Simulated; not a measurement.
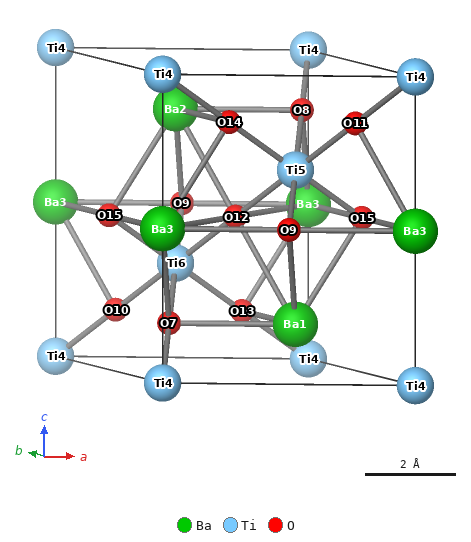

**Figure 1.** The starting structure (ball-and-stick view of the cell of the calculation, seen at an oblique angle; atoms are numbered from 1 in the order of the input). An atom can appear more than once, as a periodic image.

**Geometry relaxation, with input and output: BaTiO3**

System: BaTiO3 (15 atoms in the cell).
Method: DFT r2SCAN, scalar-relativistic, plane waves, PAW, no spin polarisation.

The structure derives from a Materials Project entry. It belongs to a series of runs on one base structure; here: 0 of 3 Ba sites taken by Be, cell and atoms relaxed. Figures and captions count atoms from 1; the log counts them from 0 in places.

**Output**
```
Engine: dft, x86_64-unknown-linux-gnu
Pseudopotentials: kind: paw
Pseudopotential: Ba, paw, valence charge 10, recommended cutoff 500 eV (meta_gga), Ba.paw
Pseudopotential: Ti, paw, valence charge 12, recommended cutoff 500 eV (meta_gga), Ti.paw
Pseudopotential: O, paw, valence charge 6, recommended cutoff 500 eV (meta_gga), O.paw
Functional definition: r2SCAN
  parameter k0 = 0.174
  parameter k1 = 0.065
  parameter a1 = 4.9479
  exchange = r2scan_x(k0 = k0, k1 = k1, a1 = a1)
  correlation = r2scan_c
Crystal: 15 atoms, lattice volume = 191.143 Å³
Basis set: ecut = 500 eV, 4903 PW (Γ), exchange–correlation on 180×180×216 points (64 copies of the dense FFT grid, shifted against one another)
Bands: 75, of which v1, the nominal top of the filled ones, is band 60 counted from 1 (59 counted from 0)
Symmetry: 36 space group operations
Space group: Pm-3m (ITA 221), of the structure as read, at distance tolerance 5.8e-5 Å
k-points: 34 of 216
Non-local potential: Ba, projectors of the file, l = 0: 3, l = 1: 2, l = 2: 2, l = 3: 2
Non-local potential: Ti, projectors of the file, l = 0: 3, l = 1: 2, l = 2: 3, l = 3: 1
Non-local potential: O, projectors of the file, l = 0: 2, l = 1: 2, l = 2: 1
PAW form: soft (Blöchl's): semilocal exchange-correlation on the pseudo side does not see the compensation charge
PAW frozen core: Ba, regenerated for the run's functional (the file was generated under x = pbe(κ = 0.804, μ = 0.2195149727645171), c = pbe(β = 0.06672455060314922))
PAW frozen core: Ti, regenerated for the run's functional (the file was generated under x = pbe(κ = 0.804, μ = 0.2195149727645171), c = pbe(β = 0.06672455060314922))
PAW frozen core: O, regenerated for the run's functional (the file was generated under x = pbe(κ = 0.804, μ = 0.2195149727645171), c = pbe(β = 0.06672455060314922))
PAW one-centre angular grid: Ba, 302 points (default); XC on 160 Gauss nodes
PAW one-centre angular grid: Ti, 590 points (default); XC on 160 Gauss nodes
PAW one-centre angular grid: O, 302 points (default); XC on 160 Gauss nodes
Initial density: superposition of atomic densities (neutral atoms: chi_scale 0, normalization atom), corrected by the library's trained network
Initial wavefunctions: pseudopotential atomic-orbital guess
Functional: x = r2scan, c = r2scan; τ floored in thin density (d = 2e-4 eV/Å³)
SCF iter   1: F=—  HF=-30551.089766 eV  |F-HF|=—  |Δ(HF+E_count)|=         —  Δρ=2.18e-2  dr2=1.14e0  dr2_τ=7.26e-1  ethr=1.77e-3  ⟨swp⟩=5.6  Hψ=10424  notcnv=0  defer=27
preconditioner: auto → Resta (q_TF=auto, 2.525 Å⁻¹)  ε∞=5.2  [insulator: Δε(μ)=2.691 eV  Ē_g=12.870 eV  σ=0.010 eV  W_gap=1.00  n_scr=52 (ndim 8)  ℏωp=26.3 eV  f_vac=0.000  D(μ)=0.00/eV (n_scr^D=0)  ε∞_Penn≈5.2]
SCF iter   2: F=—  HF=-30551.402695 eV  |F-HF|=—  |Δ(HF+E_count)|=   3.13e-1  Δρ=1.11e-2  dr2=1.41e-1  dr2_τ=6.10e-2  ethr=9.53e-4  ⟨swp⟩=3.9  Hψ=5413  notcnv=0  defer=257
SCF iter   3: F=—  HF=-30551.384219 eV  |F-HF|=—  |Δ(HF+E_count)|=   1.85e-2  Δρ=3.68e-3  dr2=1.73e-2  dr2_τ=1.28e-3  ethr=1.17e-4  ⟨swp⟩=3.0  Hψ=3927  notcnv=0  defer=257
SCF iter   4: F=—  HF=-30551.381977 eV  |F-HF|=—  |Δ(HF+E_count)|=   2.24e-3  Δρ=1.51e-3  dr2=3.15e-3  dr2_τ=4.76e-4  ethr=1.44e-5  ⟨swp⟩=2.5  Hψ=4197  notcnv=0  defer=257
SCF iter   5: F=—  HF=-30551.381519 eV  |F-HF|=—  |Δ(HF+E_count)|=   4.59e-4  Δρ=3.23e-4  dr2=1.55e-4  dr2_τ=1.19e-5  ethr=2.63e-6  ⟨swp⟩=2.0  Hψ=3464  notcnv=0  defer=257
SCF iter   6: F=—  HF=-30551.381521 eV  |F-HF|=—  |Δ(HF+E_count)|=   2.18e-6  Δρ=7.81e-5  dr2=1.38e-5  dr2_τ=8.57e-7  ethr=1.29e-7  ⟨swp⟩=2.2  Hψ=3926  notcnv=0  defer=257
SCF iter   7: F=—  HF=-30551.381706 eV  |F-HF|=—  |Δ(HF+E_count)|=   1.86e-4  Δρ=7.91e-6  dr2=9.75e-8  dr2_τ=2.69e-8  ethr=8.33e-11  ⟨swp⟩=10.2  Hψ=14740  notcnv=0
SCF iter   8: F=-30551.381706 eV  HF=-30551.381706 eV  |F-HF|=1.41e-8  |Δ(HF+E_count)|=   5.92e-8  Δρ=3.34e-6  dr2=2.18e-8  dr2_τ=8.88e-10  ethr=8.13e-11  ⟨swp⟩=2.0  Hψ=7690  notcnv=0
SCF 1 converged in 8 iterations: F = -30551.381706 eV  dr2 = 2.18e-8
  greatest PAW one-centre occupation: 0.999 electrons in one spin orbital (limit 2), on the Ti atom at site 5 (counted from 0), in its partial waves of l = 0
relax step   1: F+E_penalty+E_count = -30551.38170624 eV  Δ(F+E_penalty+E_count) = +0.000e0 eV  max|allowed force component| = 6.136e-27 eV/Å  Δτ_max = 0.0000 Å  P = -0.000 GPa  Ω = 191.143 Å³  (8 SCF iters, dr2 threshold 1.00e-7 eV, accepted)
Initial density: handed on by an earlier stage of this run
Initial wavefunctions: pseudopotential atomic-orbital guess (no wavefunctions were taken with the density)
iter 1 solved again at ethr=6.55e-8 eV; its pass at ethr=3.10e-3 eV (dr2=7.86e-5 eV) is discarded
SCF iter   1: F=—  HF=-30551.381503 eV  |F-HF|=—  |Δ(HF+E_count)|=         —  Δρ=3.41e-6  dr2=2.28e-8  dr2_τ=9.73e-10  ethr=6.55e-8  ⟨swp⟩=3.8  Hψ=17155  notcnv=0
preconditioner: auto → Resta (q_TF=auto, 2.525 Å⁻¹)  ε∞=5.5  [insulator: Δε(μ)=2.173 eV  Ē_g=12.470 eV  σ=0.010 eV  W_gap=1.00  n_scr=52 (ndim 8)  ℏωp=26.3 eV  f_vac=0.000  D(μ)=0.00/eV (n_scr^D=0)  ε∞_Penn≈5.5]
SCF iter   2: F=—  HF=-30551.381706 eV  |F-HF|=—  |Δ(HF+E_count)|=   2.03e-4  Δρ=1.96e-6  dr2=5.55e-9  dr2_τ=1.51e-9  ethr=1.90e-11  ⟨swp⟩=2.9  Hψ=4960  notcnv=0
SCF iter   3: F=-30551.381706 eV  HF=-30551.381706 eV  |F-HF|=7.82e-10  |Δ(HF+E_count)|=  2.36e-10  Δρ=8.09e-7  dr2=6.30e-10  dr2_τ=6.14e-11  ethr=1.13e-12  ⟨swp⟩=3.1  Hψ=9992  notcnv=0
SCF 2 converged in 3 iterations: F = -30551.381706 eV  dr2 = 6.30e-10
relax step   2: F+E_penalty+E_count = -30551.38170625 eV  Δ(F+E_penalty+E_count) = -1.428e-8 eV  max|allowed force component| = 9.655e-27 eV/Å  Δτ_max = 0.0000 Å  P = -0.000 GPa  Ω = 191.143 Å³  stress off target by 5.16e-4 GPa  SCF on the basis re-selected at this cell (its energy is not comparable with the rows above)  (3 SCF iters)
```

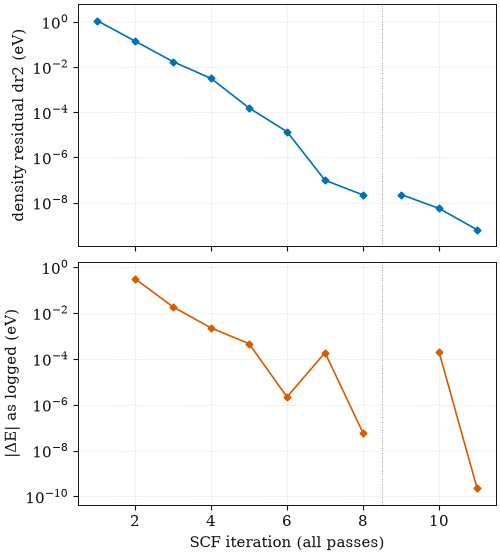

**Figure 2.** Convergence of the self-consistent field: density residual dr2 and size of the energy change against the SCF iteration. The dotted lines part the SCF passes of the relaxation: geometry steps, rejected trials and re-solves on a re-selected basis. The passes take 8 and 3 iterations.

```
basis re-selected at this cell: Δ(F+E_penalty+E_count) = -1.428e-8 eV, ΔP = -0.000 GPa vs the last step (what re-selecting the basis moved, of the pressure what is left beyond the Pulay correction that the steps carried, after the strain that the cell walked since its last selection, with what the two solves' SCF thresholds leave and, on support functions, any second-order correction that the steps lacked; it is no measure of the basis error at this ecutwfc). This SCF's stress stands 5.16e-4 GPa from its target on what of the cell is left free (relax.cell.stress_tol is 1.50e-1 GPa) and its largest allowed force component is 9.66e-27 eV/Å (relax.f_tol is 1.50e-2 eV/Å): within both
SCF converged after 3 iterations
Free energy (F): -30551.381706 eV
Harris-Foulkes:  -30551.381706 eV  (|F-HF|=7.82e-10)
Internal energy: -30551.381706 eV  (E = F + TS)
E sigma→0 (E₀):  -30551.381706 eV
Fermi energy:    11.168428 eV
--- Per-component energies (eV) ---
  E_band       = -511.222481
  E_kinetic    = 2922.031211
  E_local      = -6251.722957  (includes V_loc(G=0)·N_el)
  E_nonlocal   = 597.986477
  E_hartree    = 2442.819159
  E_xc         = -1426.549189
  E_vxc        = -1813.349525  (∫ρ·V_xc dr)
  E_paw        = -20354.578772  (= ΣΔE_a)
  E_vpaw       = -961.963080  (= ΣTr[D̂ρ^β])
  E_aug_tail   = 0.008981  (compensation charges beyond the density's cutoff)
  E_vtau       = 110.147730  (kinetic-family band-sum trace: ∫τ·v_τ [+ j·A + Jᵃ·Aᵃ] dr)
  E_ewald      = -8480.540024
  E_core_change = -0.836592  (= ΣΔE_core)
  E_smearing   = -0.000000  (= −TS)
  E_closure    = 0.000000  (closes the sum)
  Σ components = -30551.381706   (vs F -30551.381706, Δ=0.00e0)
--- Forces (eV/Å), atoms counted from 1 ---
  atom   1  Ba    -0.00000000    -0.00000000    -0.00000000
  atom   2  Ba     0.00000000     0.00000000     0.00000000
  atom   3  Ba     0.00000000     0.00000000     0.00000000
  atom   4  Ti    -0.00000000     0.00000000     0.00000000
  atom   5  Ti     0.00000000     0.00000000    -0.00000000
  atom   6  Ti     0.00000000     0.00000000     0.00000000
  atom   7  O      0.00000000     0.00000000    -0.00000000
  atom   8  O     -0.00000000     0.00000000    -0.00000000
  atom   9  O      0.00000000     0.00000000    -0.00000000
  atom  10  O      0.00000000     0.00000000     0.00000000
  atom  11  O      0.00000000     0.00000000    -0.00000000
  atom  12  O      0.00000000    -0.00000000     0.00000000
  atom  13  O      0.00000000    -0.00000000    -0.00000000
  atom  14  O     -0.00000000     0.00000000     0.00000000
  atom  15  O      0.00000000     0.00000000     0.00000000
  max |Σ_I F_I| component: 2.75e-26 eV/Å
--- Stress (GPa, compression-positive) ---
       -0.000292      -0.000112      -0.000112
       -0.000112      -0.000292      -0.000112
       -0.000112      -0.000112      -0.000292
  P = ⅓ Tr σ = -0.0003 GPa (-0.003 kbar)
--- Band table (eV; the first three rows and the last of 34) ---
  k-point 0: bands = ["-48.7519", "-48.7497", "-48.7497", "-23.9351", "-23.9351", "-23.9345", "-23.9345", "-23.9345", "-23.9345", "-23.8954", "-23.8954", "-23.8954", "-15.1978", "-14.9598", "-14.9598", "-7.7540", "-7.2816", "-7.2816", "-7.1297", "-7.1297", "-6.9601", "-6.9601", "-6.9601", "-6.9601", "-0.3851", "-0.3851", "-0.3851", "-0.3851", "0.0223", "0.0223", "0.0223", "0.0562", "0.0562", "6.0917", "6.0917", "6.5388", "6.5388", "6.5388", "6.5388", "7.1367", "7.1367", "7.6823", "7.6823", "7.6823", "7.6823", "7.7606", "7.7606", "7.7606", "8.9303", "8.9303", "8.9303", "9.5652", "9.5652", "9.5652", "9.5652", "9.7685", "9.7685", "9.9742", "9.9742", "9.9742", "12.2550", "12.2550", "12.2550", "14.1798", "14.1798", "14.1798", "14.1798", "14.1855", "14.1855", "14.3756", "14.3756", "15.8099", "15.8099", "17.3173", "17.3173"]
  k-point 1: bands = ["-48.7518", "-48.7502", "-48.7494", "-23.9417", "-23.9414", "-23.9414", "-23.9269", "-23.9261", "-23.9261", "-23.8971", "-23.8970", "-23.8970", "-15.1857", "-15.0021", "-14.9283", "-7.7539", "-7.4715", "-7.1257", "-7.1257", "-7.0827", "-7.0100", "-7.0100", "-6.9136", "-6.9136", "-0.5491", "-0.5491", "-0.3087", "-0.2159", "-0.2159", "0.0256", "0.0256", "0.0811", "0.3538", "5.8336", "6.2593", "6.3195", "6.3195", "6.8130", "6.8130", "7.3265", "7.3278", "7.6326", "7.6966", "7.6966", "7.7119", "7.7119", "7.7200", "7.7200", "8.7788", "8.7788", "8.9616", "9.4196", "9.4196", "9.5742", "9.7487", "9.7879", "9.7879", "9.8855", "9.8855", "9.9328", "12.3654", "12.3917", "12.3917", "13.8437", "13.8481", "13.8481", "14.4424", "14.4424", "14.4460", "14.5265", "14.5265", "15.9856", "15.9856", "16.7548", "16.7548"]
  k-point 2: bands = ["-48.7515", "-48.7507", "-48.7491", "-23.9459", "-23.9459", "-23.9459", "-23.9180", "-23.9171", "-23.9171", "-23.9020", "-23.9016", "-23.9016", "-15.1525", "-15.0522", "-14.9088", "-7.7448", "-7.6173", "-7.1130", "-7.1130", "-7.0548", "-7.0548", "-6.9274", "-6.8801", "-6.8801", "-0.6671", "-0.6671", "-0.5996", "-0.0810", "-0.0810", "0.0256", "0.0256", "0.2316", "0.4702", "5.6208", "6.1787", "6.1787", "6.4693", "7.1089", "7.1089", "7.2893", "7.5951", "7.5951", "7.6035", "7.7169", "7.7169", "7.8349", "7.8349", "7.8516", "8.4338", "8.4338", "9.0525", "9.1935", "9.3752", "9.3959", "9.3959", "9.6877", "9.6877", "9.9958", "9.9958", "10.0430", "12.6481", "12.7095", "12.7095", "13.4445", "13.4756", "13.4756", "14.6110", "14.6110", "14.6115", "14.9317", "14.9317", "16.1262", "16.1262", "16.4654", "16.4654"]
  k-point 33: bands = ["-48.7504", "-48.7504", "-48.7504", "-23.9518", "-23.9518", "-23.9518", "-23.9071", "-23.9071", "-23.9071", "-23.9068", "-23.9068", "-23.9068", "-15.0178", "-15.0178", "-15.0178", "-7.7435", "-7.7435", "-7.7435", "-7.0441", "-7.0441", "-7.0441", "-6.8804", "-6.8804", "-6.8804", "-0.0493", "-0.0493", "-0.0493", "0.1673", "0.1673", "0.1673", "0.3094", "0.3094", "0.3094", "5.9199", "5.9199", "5.9199", "6.9588", "6.9588", "6.9588", "7.1389", "7.1389", "7.1389", "7.2392", "7.2392", "7.2392", "7.7334", "7.7334", "7.7334", "8.4673", "8.4673", "8.4673", "9.0572", "9.0572", "9.0572", "9.1633", "9.1633", "9.1633", "9.2264", "9.2264", "9.2264", "13.1677", "13.1677", "13.1677", "14.0466", "14.0466", "14.0466", "14.0607", "14.0607", "14.0607", "15.4680", "15.4680", "15.4680", "17.0681", "17.0681", "17.0681"]
--- Relaxed structure (1 steps of the walk, 1 accepted, 1 SCFs on fresh bases) ---
  F+E_penalty+E_count = -30551.38170625 eV   max|allowed force component| = 9.655e-27 eV/Å   (the final SCF, on the basis selected at the relaxed cell)
  cell:  # Å, volume = 191.1429 Å³
    - [0.0, -3.9940387823, 3.9940387823]
    - [-3.9940387823, 3.9940387823, 0.0]
    - [-3.9940387823, -3.9940387823, -3.9940387823]
  atoms:
    - { symbol: Ba, position: [0.6666666666666666, 0.3333333333333333, 0.16666666666666666] }
    - { symbol: Ba, position: [0.3333333333333333, 0.6666666666666667, 0.8333333333333333] }
    - { symbol: Ba, position: [0.0, 0.0, 0.5] }
    - { symbol: Ti, position: [0.0, 1.0, 0.0] }
    - { symbol: Ti, position: [0.6666666666666666, 0.3333333333333333, 0.6666666666666667] }
    - { symbol: Ti, position: [0.33333333333333326, 0.6666666666666666, 0.3333333333333333] }
    - { symbol: O, position: [0.16666666666666663, 0.3333333333333333, 0.16666666666666666] }
    - { symbol: O, position: [0.8333333333333333, 0.6666666666666667, 0.8333333333333333] }
    - { symbol: O, position: [0.5, 0.0, 0.5] }
    - { symbol: O, position: [0.16666666666666663, 0.8333333333333333, 0.16666666666666666] }
    - { symbol: O, position: [0.8333333333333333, 0.16666666666666663, 0.8333333333333333] }
    - { symbol: O, position: [0.5, 0.5, 0.5] }
    - { symbol: O, position: [0.6666666666666666, 0.8333333333333333, 0.16666666666666666] }
    - { symbol: O, position: [0.3333333333333333, 0.16666666666666666, 0.8333333333333333] }
    - { symbol: O, position: [1.0, 0.5, 0.5] }
```

**Trajectory as extended XYZ (Å, eV, eV/Å), 2 frames, from step=1 to step=2**
```
15
Lattice="0.0000 -3.9940 3.9940 -3.9940 3.9940 0.0000 -3.9940 -3.9940 -3.9940" Properties=species:S:1:pos:R:3:forces:R:3 step=1 energy=-30551.38171 pressure_GPa=-0.00
Ba   -1.9970   -1.9970    1.9970    0.0000   0.0000   0.0000
Ba   -5.9911   -1.9970   -1.9970    0.0000   0.0000   0.0000
Ba   -1.9970   -1.9970   -1.9970    0.0000   0.0000   0.0000
Ti   -3.9940    3.9940    0.0000    0.0000   0.0000   0.0000
Ti   -3.9940   -3.9940    0.0000    0.0000   0.0000   0.0000
Ti   -3.9940    0.0000    0.0000    0.0000   0.0000   0.0000
O    -1.9970    0.0000    0.0000    0.0000   0.0000   0.0000
O    -5.9911   -3.9940    0.0000    0.0000   0.0000   0.0000
O    -1.9970   -3.9940    0.0000    0.0000   0.0000   0.0000
O    -3.9940    1.9970    0.0000    0.0000   0.0000   0.0000
O    -3.9940   -5.9911    0.0000    0.0000   0.0000   0.0000
O    -3.9940   -1.9970    0.0000    0.0000   0.0000   0.0000
O    -3.9940    0.0000    1.9970    0.0000   0.0000   0.0000
O    -3.9940   -3.9940   -1.9970    0.0000   0.0000   0.0000
O    -3.9940   -3.9940    1.9970    0.0000   0.0000   0.0000
15
Lattice="0.0000 -3.9940 3.9940 -3.9940 3.9940 0.0000 -3.9940 -3.9940 -3.9940" Properties=species:S:1:pos:R:3:forces:R:3 step=2 energy=-30551.38171 pressure_GPa=-0.00
Ba   -1.9970   -1.9970    1.9970    0.0000   0.0000   0.0000
Ba   -5.9911   -1.9970   -1.9970    0.0000   0.0000   0.0000
Ba   -1.9970   -1.9970   -1.9970    0.0000   0.0000   0.0000
Ti   -3.9940    3.9940    0.0000    0.0000   0.0000   0.0000
Ti   -3.9940   -3.9940    0.0000    0.0000   0.0000   0.0000
Ti   -3.9940    0.0000    0.0000    0.0000   0.0000   0.0000
O    -1.9970    0.0000    0.0000    0.0000   0.0000   0.0000
O    -5.9911   -3.9940    0.0000    0.0000   0.0000   0.0000
O    -1.9970   -3.9940    0.0000    0.0000   0.0000   0.0000
O    -3.9940    1.9970    0.0000    0.0000   0.0000   0.0000
O    -3.9940   -5.9911    0.0000    0.0000   0.0000   0.0000
O    -3.9940   -1.9970    0.0000    0.0000   0.0000   0.0000
O    -3.9940    0.0000    1.9970    0.0000   0.0000   0.0000
O    -3.9940   -3.9940   -1.9970    0.0000   0.0000   0.0000
O    -3.9940   -3.9940    1.9970    0.0000   0.0000   0.0000
```

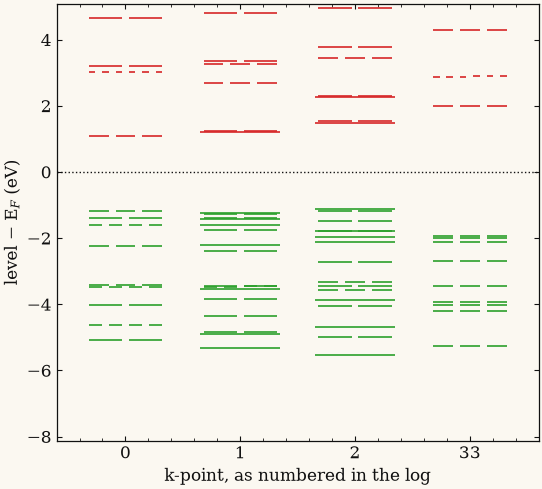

**Figure 3.** Kohn–Sham levels near the Fermi level (dotted) at the few k-points that the log prints; levels within 0.02 eV of each other stand side by side. Among these points the highest filled and lowest empty levels are 2.21 eV apart; the gap on the full mesh, 2.17 eV, has an edge at a point that isn't printed.

The run was set up as follows.

**The input**
```yaml
crystal:
  lattice:
    - [0.0, -3.9940387823, 3.9940387823]
    - [-3.9940387823, 3.9940387823, 0.0]
    - [-3.9940387823, -3.9940387823, -3.9940387823]
  atoms:
    - { symbol: Ba, position: [0.6666666667, 0.3333333333, 0.1666666667] }
    - { symbol: Ba, position: [0.3333333333, 0.6666666667, 0.8333333333] }
    - { symbol: Ba, position: [0.0, 0.0, 0.5] }
    - { symbol: Ti, position: [0.0, 1.0, 0.0] }
    - { symbol: Ti, position: [0.6666666667, 0.3333333333, 0.6666666667] }
    - { symbol: Ti, position: [0.3333333333, 0.6666666667, 0.3333333333] }
    - { symbol: O, position: [0.1666666667, 0.3333333333, 0.1666666667] }
    - { symbol: O, position: [0.8333333333, 0.6666666667, 0.8333333333] }
    - { symbol: O, position: [0.5, 0.0, 0.5] }
    - { symbol: O, position: [0.1666666667, 0.8333333333, 0.1666666667] }
    - { symbol: O, position: [0.8333333333, 0.1666666667, 0.8333333333] }
    - { symbol: O, position: [0.5, 0.5, 0.5] }
    - { symbol: O, position: [0.6666666667, 0.8333333333, 0.1666666667] }
    - { symbol: O, position: [0.3333333333, 0.1666666667, 0.8333333333] }
    - { symbol: O, position: [1.0, 0.5, 0.5] }
basis:
  ecutwfc: 500
kpoints:
  mp_grid: { grid: [6, 6, 6] }
hamiltonian:
  xc: r2scan
scf:
  occupations: { method: gaussian, width: 0.01 }
output:
  forces: true
  stress: true
  eigenvalues: true
relax:
  adjacent_minimum: "off"
  f_tol: 0.015
  max_steps: 60
  cell: { stress_tol: 0.15 }
```

Command:
```bash
dft run input.yaml --threads 2 --pin off --max-ram 5120MiB --backend cpu --events-out ev --progress --plain --runs-dir out
```

**Results in brief**

```json
{"quantity": "outcome", "value": "converged"}
{"quantity": "space group (tolerance 0.01 Å)", "value": "Pm-3m (221)"}
{"quantity": "electrons treated", "value": "120"}
{"quantity": "free energy", "value": "−30551.3817 eV"}
{"quantity": "Fermi energy", "value": "11.168 eV"}
{"quantity": "gap on the k-point mesh", "value": "2.17 eV"}
{"quantity": "pressure", "value": "0.00 GPa"}
{"quantity": "final volume", "value": "191.14 Å³"}
{"quantity": "largest force (length of the vector) at the end", "value": "under 0.001 eV/Å"}
{"quantity": "final cell", "value": "a = 5.648 Å, b = 5.648 Å, c = 6.918 Å, α = 90.00°, β = 90.00°, γ = 120.00°"}
{"quantity": "hardware", "value": "2 threads of Oxide Virtual Turin-like (Zen 5), 32 GiB of memory available, shared host"}
{"quantity": "wall time", "value": "48 s (CPU time 92 s)"}
{"quantity": "peak memory", "value": "1.3 GiB"}
```
